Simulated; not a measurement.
## Collinear magnetic orders of VGe3

A self-consistent run ends on one state, which hangs on the start. Several orders of VGe3 are therefore started and their energies compared.

Program: an electronic-structure code. Level of theory: LDA; plane-wave spin-polarised DFT, collinear, default PAW files, self-consistent single point. Results are calculated unless marked as measured.

The database entry behind the starting cell is an old determination (1944), so it need not match the best structure at ambient conditions.

In doubt: warnings of the run leave room for a lower electronic state (step 3), so energies may not be the lowest and differences between runs may mislead.

**1. The structure**

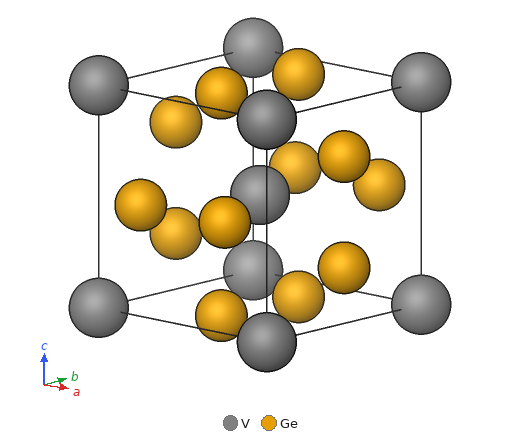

Start, viewed from a free direction; vanadium grey, germanium orange. Some periodic images of atoms are drawn too.

**2. Start 1: ferro ++**

A self-consistent run from these starting moments shows which magnetic state they lead to.

All moments start parallel, the simplest order.

input.yaml

```yaml
crystal:
  lattice:
    - [4.768, 0.0, 0.0]
    - [0.0, 4.768, 0.0]
    - [0.0, 0.0, 4.768]
  atoms:
    - { symbol: V, position: [0.0, 0.0, 0.0], spin: 1.5 }
    - { symbol: V, position: [0.5, 0.5, 0.5], spin: 1.5 }
    - { symbol: Ge, position: [0.25, 0.0, 0.5] }
    - { symbol: Ge, position: [0.5, 0.75, 0.0] }
    - { symbol: Ge, position: [0.75, 0.0, 0.5] }
    - { symbol: Ge, position: [0.5, 0.25, 0.0] }
    - { symbol: Ge, position: [0.0, 0.5, 0.75] }
    - { symbol: Ge, position: [0.0, 0.5, 0.25] }
magnetization:
  spin_polarized: true
kpoints:
  mp_grid: { grid: [8, 8, 8] }
hamiltonian:
  xc: lda
scf:
  occupations: { method: fermi_dirac, width: 0.05 }
  lower_state_search: "off"
checkpoint:
  write: ground.run
  compress: false
  write_wavefunctions: false
  write_every: 100000
```

Run with:

```bash
dft run input.yaml --threads 4 --pin off --max-ram 8192MiB --backend cpu --events-out ev --progress --plain --runs-dir out
```

Numbers of over 12 decimals in the logs are rounded to 6 here.

Output:

```text
Engine: dft, aarch64-unknown-linux-gnu
Pseudopotentials: kind: paw
Pseudopotential: V, paw, valence charge 13, recommended cutoff 420 eV (normal), V.paw
Pseudopotential: Ge, paw, valence charge 14, recommended cutoff 420 eV (normal), Ge.paw
Functional definition: SPW92
  exchange = slater_x
  correlation = pw_c
Crystal: 8 atoms, lattice volume = 108.395 Å³
Basis set: ecut = 420 eV, 2103 PW (Γ)
Bands: 68, of which v1, the nominal top of the filled ones, is band 55 counted from 1 (54 counted from 0)
Symmetry: 48 space group operations
Space group: Pm-3n (ITA 223), of the structure as read, at distance tolerance 4.8e-5 Å
Magnetic group: BNS 223.104 (UNI 1606), of the structure as read, at distance tolerance 4.8e-5 Å
k-points: 35 of 512
Non-local potential: V, projectors of the file, l = 0: 3, l = 1: 2, l = 2: 3, l = 3: 1
Non-local potential: Ge, projectors of the file, l = 0: 2, l = 1: 2, l = 2: 3, l = 3: 1
PAW form: soft (Blöchl's): semilocal exchange-correlation on the pseudo side does not see the compensation charge
PAW frozen core: V, regenerated for the run's functional, and the local potential with it (the file was generated under x = pbe(κ = 0.804, μ = 0.219515), c = pbe(β = 0.066725))
PAW frozen core: Ge, regenerated for the run's functional, and the local potential with it (the file was generated under x = pbe(κ = 0.804, μ = 0.219515), c = pbe(β = 0.066725))
PAW one-centre angular grid: V, 590 points (default); XC on 64 Gauss nodes
PAW one-centre angular grid: Ge, 590 points (default); XC on 64 Gauss nodes
Initial density: superposition of atomic densities (chi_scale 0.1, normalization cell)
Starting moments: Σ|m| = 3 μB on 2 of 8 sites
Initial wavefunctions: pseudopotential atomic-orbital guess
Functional: x = slater, c = lda
SCF iter   1: F=—  HF=-31013.751529 eV  |F-HF|=—  |Δ(HF+E_count)|=         —  Δρ=3.83e-2 (↑2.34e-2 ↓3.83e-2)  dr2=5.28e0  dr2_m=3.61e-1  M=2.387 μB ∫|m|=2.625 μB  β_m=0.30  ethr=3.10e-3  ⟨swp⟩=5.6  Hψ=15340  notcnv=0  defer=10
preconditioner: auto → Kerker (q_TF=auto, 2.735 Å⁻¹)  [metal: Δε(μ)=0.007 eV  Ē_g=19.756 eV  σ=0.050 eV  W_gap=0.03  n_scr=32 (ndim 8)  ℏωp=34.6 eV  f_vac=0.000  D(μ)=5.50/eV (n_scr^D=56)]
spin=Collinear: Kerker preconditioning applied to the charge; magnetization (m = ρ↑ − ρ↓) channel mixes plain (no charge-response kernel on spin).
SCF iter   2: F=—  HF=-31013.300885 eV  |F-HF|=—  |Δ(HF+E_count)|=   4.51e-1  Δρ=2.53e-2 (↑2.53e-2 ↓1.59e-2)  dr2=8.46e-1  dr2_m=2.57e-1  M=2.465 μB ∫|m|=2.610 μB  β_m=0.30  ethr=3.10e-3  ⟨swp⟩=2.0  Hψ=6102  notcnv=0  defer=263
SCF iter   3: F=—  HF=-31013.182567 eV  |F-HF|=—  |Δ(HF+E_count)|=   1.18e-1  Δρ=1.68e-2 (↑1.68e-2 ↓1.31e-2)  dr2=5.01e-1  dr2_m=1.36e-1  M=2.448 μB ∫|m|=2.598 μB  β_m=0.30  ethr=7.69e-4  ⟨swp⟩=2.0  Hψ=5097  notcnv=0  defer=267
SCF iter   4: F=—  HF=-31013.052774 eV  |F-HF|=—  |Δ(HF+E_count)|=   1.30e-1  Δρ=8.58e-3 (↑8.58e-3 ↓8.49e-3)  dr2=7.02e-3  dr2_m=7.00e-2  M=2.451 μB ∫|m|=2.592 μB  β_m=0.30  ethr=4.56e-4  ⟨swp⟩=2.0  Hψ=8983  notcnv=0  defer=267
SCF iter   5: F=—  HF=-31013.060054 eV  |F-HF|=—  |Δ(HF+E_count)|=   7.28e-3  Δρ=7.05e-3 (↑7.05e-3 ↓6.25e-3)  dr2=6.08e-3  dr2_m=4.25e-2  M=2.436 μB ∫|m|=2.573 μB  β_m=0.30  ethr=6.38e-6  ⟨swp⟩=2.0  Hψ=8081  notcnv=0  defer=267
SCF iter   6: F=—  HF=-31013.064909 eV  |F-HF|=—  |Δ(HF+E_count)|=   4.86e-3  Δρ=5.07e-3 (↑5.03e-3 ↓5.07e-3)  dr2=3.35e-4  dr2_m=2.52e-2  M=2.422 μB ∫|m|=2.557 μB  β_m=0.30  ethr=5.53e-6  ⟨swp⟩=2.0  Hψ=7707  notcnv=0  defer=267
SCF iter   7: F=—  HF=-31013.068181 eV  |F-HF|=—  |Δ(HF+E_count)|=   3.27e-3  Δρ=3.96e-3 (↑3.90e-3 ↓3.96e-3)  dr2=4.89e-5  dr2_m=1.53e-2  M=2.410 μB ∫|m|=2.542 μB  β_m=0.30  ethr=3.05e-7  ⟨swp⟩=2.0  Hψ=8425  notcnv=0  defer=267
SCF iter   8: F=—  HF=-31013.070396 eV  |F-HF|=—  |Δ(HF+E_count)|=   2.22e-3  Δρ=3.14e-3 (↑3.04e-3 ↓3.14e-3)  dr2=5.61e-5  dr2_m=9.45e-3  M=2.400 μB ∫|m|=2.530 μB  β_m=0.30  ethr=4.44e-8  ⟨swp⟩=2.0  Hψ=8698  notcnv=0  defer=267
Mixer restart at iter 8: flushing history
spin-set hold released at iteration 8 (site moments contracting): the magnetisation degrees of freedom join the quasi-Newton model from the next iteration; the mixer history was flushed
SCF iter   9: F=—  HF=-31013.071687 eV  |F-HF|=—  |Δ(HF+E_count)|=   1.29e-3  Δρ=2.47e-3 (↑2.42e-3 ↓2.47e-3)  dr2=2.95e-5  dr2_m=5.93e-3  M=2.391 μB ∫|m|=2.518 μB  β_m=0.58  ethr=4.44e-8  ⟨swp⟩=2.0  Hψ=8434  notcnv=0  defer=267
SCF iter  10: F=—  HF=-31013.073689 eV  |F-HF|=—  |Δ(HF+E_count)|=   2.00e-3  Δρ=4.93e-4 (↑4.17e-4 ↓4.93e-4)  dr2=1.48e-5  dr2_m=2.05e-4  M=2.352 μB ∫|m|=2.468 μB  β_m=0.82  ethr=2.68e-8  ⟨swp⟩=2.9  Hψ=8759  notcnv=0  defer=267
SCF iter  11: F=—  HF=-31013.073825 eV  |F-HF|=—  |Δ(HF+E_count)|=   1.36e-4  Δρ=3.37e-4 (↑3.37e-4 ↓9.13e-5)  dr2=1.66e-4  dr2_m=3.00e-5  M=2.335 μB ∫|m|=2.446 μB  β_m=0.82  ethr=1.34e-8  ⟨swp⟩=2.4  Hψ=8405  notcnv=0  defer=267
SCF iter  12: F=—  HF=-31013.073826 eV  |F-HF|=—  |Δ(HF+E_count)|=   8.56e-7  Δρ=1.87e-4 (↑7.51e-5 ↓1.87e-4)  dr2=6.97e-5  dr2_m=8.16e-6  M=2.330 μB ∫|m|=2.441 μB  β_m=0.77  ethr=1.34e-8  ⟨swp⟩=2.0  Hψ=8449  notcnv=0  defer=267
SCF iter  13: F=—  HF=-31013.073832 eV  |F-HF|=—  |Δ(HF+E_count)|=   6.15e-6  Δρ=7.37e-5 (↑3.09e-5 ↓7.37e-5)  dr2=6.95e-6  dr2_m=1.96e-6  M=2.325 μB ∫|m|=2.434 μB  β_m=0.66  ethr=1.34e-8  ⟨swp⟩=2.0  Hψ=8242  notcnv=0  defer=267
SCF iter  14: F=—  HF=-31013.073832 eV  |F-HF|=—  |Δ(HF+E_count)|=   3.41e-7  Δρ=2.11e-5 (↑9.37e-6 ↓2.11e-5)  dr2=8.07e-7  dr2_m=1.37e-7  M=2.322 μB ∫|m|=2.431 μB  β_m=0.83  ethr=6.31e-9  ⟨swp⟩=2.0  Hψ=7647  notcnv=0  defer=267
SCF iter  15: F=-31013.073832 eV  HF=-31013.073832 eV  |F-HF|=3.23e-8  |Δ(HF+E_count)|=   1.28e-7  Δρ=2.77e-6 (↑2.52e-6 ↓2.77e-6)  dr2=3.39e-8  dr2_m=1.20e-9  M=2.321 μB ∫|m|=2.429 μB  ethr=9.09e-11  ⟨swp⟩=1.2  Hψ=10163  notcnv=0
SCF 1 converged in 15 iterations: F = -31013.073832 eV  dr2 = 3.39e-8
  greatest PAW one-centre occupation: 1.000 electrons in one spin orbital (limit 2), on the V atom at site 1 (counted from 0), in its partial waves of l = 0
SCF converged after 15 iterations
Magnetization: 2.3206 μB (56.1603 up, 53.8397 down)
Absolute magnetization: 2.4267 μB (∫|ρ↑−ρ↓|, with the PAW one-centre terms)
Spin contamination: 0.0456 ħ² per cell (⟨S²⟩ above its minimum at these occupations)
Per-site moments (μB) at R_I (Å): [(0.940433, 1.099475), (0.940433, 1.099475), (0.00444765, 0.983400), (0.00444765, 0.983400), (0.00444765, 0.983400), (0.00444765, 0.983400), (0.00444765, 0.983400), (0.00444765, 0.983400)]
Free energy (F): -31013.073832 eV
Harris-Foulkes:  -31013.073832 eV  (|F-HF|=3.23e-8)
Internal energy: -31013.023291 eV  (E = F + TS)
E sigma→0 (E₀):  -31013.048561 eV
Entropy (-TS):   -0.050541 eV (-6.318 meV/atom)
Fermi energy:    16.474661 eV
--- Per-component energies (eV) ---
  E_band       = -559.995897
  E_kinetic    = 1373.851777
  E_local      = -13021.853598  (includes V_loc(G=0)·N_el)
  E_nonlocal   = 2453.121086
  E_hartree    = 5836.560865
  E_xc         = -725.824134
  E_vxc        = -741.048235  (∫ρ·V_xc dr)
  E_paw        = -13771.050583  (= ΣΔE_a)
  E_vpaw       = -2297.187852  (= ΣTr[D̂ρ^β])
  E_aug_tail   = 0.002465  (compensation charges beyond the density's cutoff)
  E_ewald      = -13169.973426
  E_core_change = 12.142257  (= ΣΔE_core)
  E_smearing   = -0.050541  (= −TS)
  E_closure    = -0.000000  (closes the sum)
  Σ components = -31013.073832   (vs F -31013.073832, Δ=0.00e0)
```

Wall time 9.2 s (4 threads of Arm Neoverse V2, shared host); peak memory 0.7 GiB; 36 s of CPU time.

The column dr2 measures how far the density is from self-consistency, as an energy; F and HF (Harris–Foulkes) agree once it is small.

Site moment by atom:

```csv
atom,site moment (μB)
V1,0.940
V2,0.940
Ge3,0.004
Ge4,0.004
Ge5,0.004
Ge6,0.004
Ge7,0.004
Ge8,0.004
```

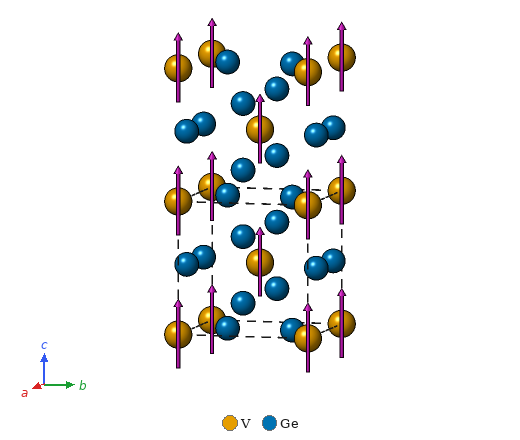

Site moment as arrows, the longest 0.940 μB. Up and down stand for the sign. Arrows give size and sign along the axis of quantisation, drawn up and down the page. 1×1×2 cells are drawn. Some periodic images of atoms are drawn too.

The run ends ferromagnetic, with moments up to 0.940 μB.

**3. Run 2 (antiferro +−)**

Now an order with opposed moments, at the same cutoff and smearing.

input.yaml, as its differences from that of step 2:

```diff
@@ -7,3 +7,3 @@
     - { symbol: V, position: [0.0, 0.0, 0.0], spin: 1.5 }
-    - { symbol: V, position: [0.5, 0.5, 0.5], spin: 1.5 }
+    - { symbol: V, position: [0.5, 0.5, 0.5], spin: -1.5 }
     - { symbol: Ge, position: [0.25, 0.0, 0.5] }
```

Output:

```text
[...]
Crystal: 8 atoms, lattice volume = 108.395 Å³
Basis set: ecut = 420 eV, 2103 PW (Γ)
Bands: 68, of which v1, the nominal top of the filled ones, is band 55 counted from 1 (54 counted from 0)
Symmetry: 24 space group operations
[...]
k-points: 45 of 512
[...]
Starting moments: Σ|m| = 3 μB on 2 of 8 sites
Starting magnetic order: altermagnet, i-wave, bulk spin-momentum locking; spin-degenerate planes through Γ normal to [0 1 -1], [0 1 1], [1 -1 0], [1 0 -1], [1 0 1], [1 1 0] of the run's lattice
[...]
SCF iter   1: F=—  HF=-31013.520715 eV  |F-HF|=—  |Δ(HF+E_count)|=         —  Δρ=3.71e-2 (↑3.71e-2 ↓3.71e-2)  dr2=6.10e0  dr2_m=6.27e-1  M=-0.000 μB ∫|m|=2.034 μB  β_m=0.30  ethr=3.10e-3  ⟨swp⟩=5.2  Hψ=19407  notcnv=0  defer=71
[...]
SCF iter  22: F=-31013.011793 eV  HF=-31013.011793 eV  |F-HF|=2.61e-9  |Δ(HF+E_count)|=   7.32e-9  Δρ=9.37e-7 (↑4.29e-7 ↓9.37e-7)  dr2=2.80e-9  dr2_m=7.74e-11  M=-0.000 μB ∫|m|=0.000 μB  ethr=1.98e-12  ⟨swp⟩=1.0  Hψ=17283  notcnv=0
WARN: the starting moments were not kept: the SCF closed with an absolute magnetisation of 6.3e-5 μB, where they sum to 3 μB in size (2 sites). That is at most 0.1 of that sum. Measured as dr2_m measures the in/out step, that magnetisation stands 1.0e-9 eV from none, at or under the dr2_threshold of 1.0e-7 eV: it is no larger than a step whose dr2_m would equal this threshold. The system may hold no moment; this SCF  [...]
The SCF converged. Along the directions that its mixing steps explored, a Ritz value of the dielectric operator 1 − χ₀K read negative at each of the last 4 readings (its real part and the size of its imaginary part sum to between -0.36 and -0.15).
SCF 1 converged in 22 iterations: F = -31013.011793 eV  dr2 = 2.80e-9
[...]
No search for a lower state was made along the close's negative reading: the deck asks for none (scf.lower_state_search: off) (following: asked_to_warn; scf.lower_state_search in the input reference).
SCF converged after 22 iterations
Magnetization: -0.0001 μB (55.0000 up, 55.0000 down)
Absolute magnetization: 0.0001 μB (∫|ρ↑−ρ↓|, with the PAW one-centre terms)
[...]
Per-site moments (μB) at R_I (Å): [(-2.767601357606399e-5, 1.099475), (-2.200904206074701e-5, 1.099475), (-1.3844536702725572e-7, 0.983400), (-1.3844536719827218e-7, 0.983400), (-1.3844536715811149e-7, 0.983400), (-1.3844536712780057e-7, 0.983400), (-1.3844536686354823e-7, 0.983400), (-1.3844536677683133e-7, 0.983400)]
Free energy (F): -31013.011793 eV
[...]
Internal energy: -31012.930657 eV  (E = F + TS)
E sigma→0 (E₀):  -31012.971225 eV
Entropy (-TS):   -0.081136 eV (-10.142 meV/atom)
Fermi energy:    16.428413 eV
[...]
```

It took 21 s on 4 threads; peak memory 0.77 GiB; 76 s of CPU time.

The site moment vanishes on all atoms.

The run ends non-magnetic by the rule used here (no moment over 0.15 μB; the largest is 0.000), 7.75 meV an atom above the first run in free energy.

**4. Run 3 (antiferro q=(0,0,1/2) +−+−)**

Wavevectors q are in fractions of the reciprocal vectors of the first cell as typed.

The cell is doubled to 16 atoms to hold this order.

input.yaml

```yaml
crystal:
  lattice:
    - [4.768, 0.0, 0.0]
    - [0.0, 4.768, 0.0]
    - [0.0, 0.0, 9.536]
  atoms:
    - { symbol: V, position: [0.0, 0.0, 0.0], spin: 1.5 }
    - { symbol: V, position: [0.0, 0.0, 0.5], spin: -1.5 }
    - { symbol: V, position: [0.5, 0.5, 0.25], spin: 1.5 }
    - { symbol: V, position: [0.5, 0.5, 0.75], spin: -1.5 }
    - { symbol: Ge, position: [0.25, 0.0, 0.25] }
    - { symbol: Ge, position: [0.25, 0.0, 0.75] }
    - { symbol: Ge, position: [0.5, 0.75, 0.0] }
    - { symbol: Ge, position: [0.5, 0.75, 0.5] }
    - { symbol: Ge, position: [0.75, 0.0, 0.25] }
    - { symbol: Ge, position: [0.75, 0.0, 0.75] }
    - { symbol: Ge, position: [0.5, 0.25, 0.0] }
    - { symbol: Ge, position: [0.5, 0.25, 0.5] }
    - { symbol: Ge, position: [0.0, 0.5, 0.375] }
    - { symbol: Ge, position: [0.0, 0.5, 0.875] }
    - { symbol: Ge, position: [0.0, 0.5, 0.125] }
    - { symbol: Ge, position: [0.0, 0.5, 0.625] }
magnetization:
  spin_polarized: true
kpoints:
  mp_grid: { grid: [8, 8, 4] }
hamiltonian:
  xc: lda
scf:
  occupations: { method: fermi_dirac, width: 0.05 }
  lower_state_search: "off"
checkpoint:
  write: ground.run
  compress: false
  write_wavefunctions: false
  write_every: 100000
```

Output:

```text
[...]
Crystal: 16 atoms, lattice volume = 216.790 Å³
Basis set: ecut = 420 eV, 4207 PW (Γ)
Bands: 136, of which v1, the nominal top of the filled ones, is band 110 counted from 1 (109 counted from 0)
Symmetry: 8 space group operations
[...]
k-points: 45 of 256 (time reversal used)
[...]
Starting moments: Σ|m| = 6 μB on 4 of 16 sites
[...]
Free energy (F): -62026.023818 eV
[...]
Internal energy: -62025.865249 eV  (E = F + TS)
E sigma→0 (E₀):  -62025.944534 eV
Entropy (-TS):   -0.158569 eV (-9.911 meV/atom)
Fermi energy:    16.430137 eV
[...]
[key lines of the parts left out:]
SCF converged after 25 iterations
Magnetization: 0.0000 μB (110.0000 up, 110.0000 down)
```

Run time: 92 s. Hardware: 4 threads; peak memory 1.9 GiB.

Site moment by atom:

| atom | site moment (μB) |
| --- | --- |
| V1 | 0.205 |
| V2 | -0.205 |
| V3 | 0.205 |
| V4 | -0.205 |
| Ge5 | -0.001 |
| Ge6 | 0.001 |
| Ge7 | -0.001 |
| Ge8 | 0.001 |
| Ge9 | -0.001 |
| Ge10 | 0.001 |
| Ge11 | -0.001 |
| Ge12 | 0.001 |
| Ge13 | 0.000 |
| Ge14 | 0.000 |
| Ge15 | 0.003 |
| Ge16 | -0.003 |

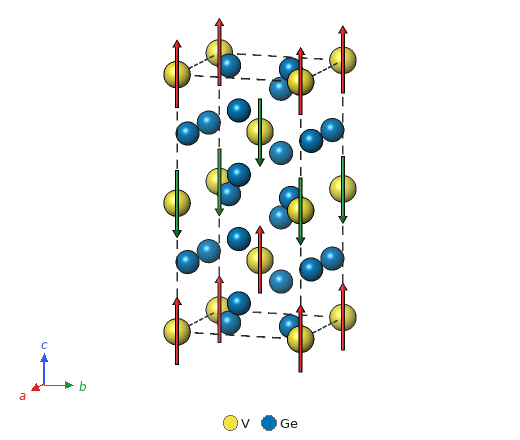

Site moment as arrows, the longest 0.205 μB. Up and down stand for the sign. Arrows give size and sign along the axis of quantisation, drawn up and down the page. The two directions have two colours. Some periodic images of atoms are drawn too.

The run ends antiferromagnetic, with moments up to 0.205 μB, 7.74 meV an atom above the first run in free energy.

**5. Order 4, typed as antiferro q=(1/2,1/2,1/2) +−+−**

A self-consistent run from these starting moments shows which magnetic state they lead to.

This order needs a doubled cell of 16 atoms.

This run holds the same structure in another cell (a 4.768 → 9.536 Å, b 4.768 → 6.743 Å, c 9.536 → 6.743 Å, α 90.0 → 60.0°, β 90.0 → 45.0°, γ 90.0 → 45.0°).

input.yaml

```yaml
crystal:
  lattice:
    - [9.536, 0.0, 0.0]
    - [4.768, 4.768, 0.0]
    - [4.768, 0.0, 4.768]
  atoms:
    - { symbol: V, position: [0.0, 0.0, 0.0], spin: 1.5 }
    - { symbol: V, position: [0.5, 0.0, 0.0], spin: -1.5 }
    - { symbol: V, position: [0.75, 0.5, 0.5], spin: 1.5 }
    - { symbol: V, position: [0.25, 0.5, 0.5], spin: -1.5 }
    - { symbol: Ge, position: [0.875, 0.0, 0.5] }
    - { symbol: Ge, position: [0.375, 0.0, 0.5] }
    - { symbol: Ge, position: [0.875, 0.75, 0.0] }
    - { symbol: Ge, position: [0.375, 0.75, 0.0] }
    - { symbol: Ge, position: [0.125, 0.0, 0.5] }
    - { symbol: Ge, position: [0.625, 0.0, 0.5] }
    - { symbol: Ge, position: [0.125, 0.25, 0.0] }
    - { symbol: Ge, position: [0.625, 0.25, 0.0] }
    - { symbol: Ge, position: [0.375, 0.5, 0.75] }
    - { symbol: Ge, position: [0.875, 0.5, 0.75] }
    - { symbol: Ge, position: [0.625, 0.5, 0.25] }
    - { symbol: Ge, position: [0.125, 0.5, 0.25] }
magnetization:
  spin_polarized: true
kpoints:
  mp_grid: { grid: [4, 8, 8] }
hamiltonian:
  xc: lda
scf:
  occupations: { method: fermi_dirac, width: 0.05 }
  lower_state_search: "off"
checkpoint:
  write: ground.run
  compress: false
  write_wavefunctions: false
  write_every: 100000
```

Output:

```text
[...]
Crystal: 16 atoms, lattice volume = 216.790 Å³
Basis set: ecut = 420 eV, 4279 PW (Γ)
Bands: 136, of which v1, the nominal top of the filled ones, is band 110 counted from 1 (109 counted from 0)
[... 1 set-up line left out ...]
[...]
k-points: 19 of 256 (time reversal used)
[...]
Starting moments: Σ|m| = 6 μB on 4 of 16 sites
[...]
Free energy (F): -62026.023579 eV
[...]
Internal energy: -62025.861308 eV  (E = F + TS)
E sigma→0 (E₀):  -62025.942444 eV
Entropy (-TS):   -0.162271 eV (-10.142 meV/atom)
Fermi energy:    16.428424 eV
[...]
[key lines of the parts left out:]
SCF converged after 24 iterations
Magnetization: 0.0000 μB (110.0000 up, 110.0000 down)
```

Elapsed: 37 s, on 4 threads; peak memory 1.3 GiB; 2.4 min of CPU time.

The run ends non-magnetic by the rule used here (no moment over 0.15 μB; the largest is 0.000), 7.76 meV an atom above the first run in free energy.

**6. Ranking**

Lowest of the starts tried; no proof of the ground state; «order kept» is no where a typed moment turned over or fell under 0.15 μB. Ranking, by row:

```csv
typed order,final state,order kept,energy over the lowest (meV an atom),energy (meV a magnetic atom),largest moment (μB),net moment (μB a cell),atoms
ferro ++,ferromagnetic,yes,0,0,0.94,2.321,8
"antiferro q=(0,0,1/2) +-+-",antiferromagnetic,yes,7.74,30.96,0.205,0,16
antiferro +-,non-magnetic,no,7.755,31.02,0,0,8
"antiferro q=(1/2,1/2,1/2) +-+-",non-magnetic,no,7.755,31.02,0,0,16
```

**7. Summary of results**

| Quantity | Value |
| --- | --- |
| lowest state found | ferromagnetic (typed ferro ++) |
| largest site moment in that state | 0.940 μB |
| net moment a cell in that state | 2.32 μB |
| next state | antiferromagnetic, 31.0 meV a magnetic atom higher |

Of the runs that finished, the ferromagnetic state from the start «ferro ++» lies lowest, with moments up to 0.940 μB, 31 meV a magnetic atom below the next, an antiferromagnetic state. 2 of 4 starts lost or turned typed moments, so their energies belong to the state reached, not the one typed. These are free energies at a smearing of 0.05 eV.

**Limits.** Only free energies at a smearing of 0.05 eV are compared; with states at the Fermi level the differences shift at zero width. Only the starts of this study were tried; further patterns, canted and longer-period orders are not in the ranking. The cell is a database entry; whether it is the phase that this substance takes at low temperature was not checked, so the results belong to this structure alone. The program's own search for lower states was off in the run that this rests on.

[Logs and program files are shortened in this print: banners, set-up blocks, solver, clock and traceback lines can be left out without a mark of their own.]

[Logs are printed without paths, hosts, clocks, repeated set-up lines and the standing remarks that a program may print on its own settings, such as how far it seeks lower states.]

[Hosts, paths, dates, database ids (printed as entryN), source tags and the programs' standing remarks are cut or masked in the printed files.]

[Where a cell is said to come from a database of computed structures, the database is the Materials Project.]
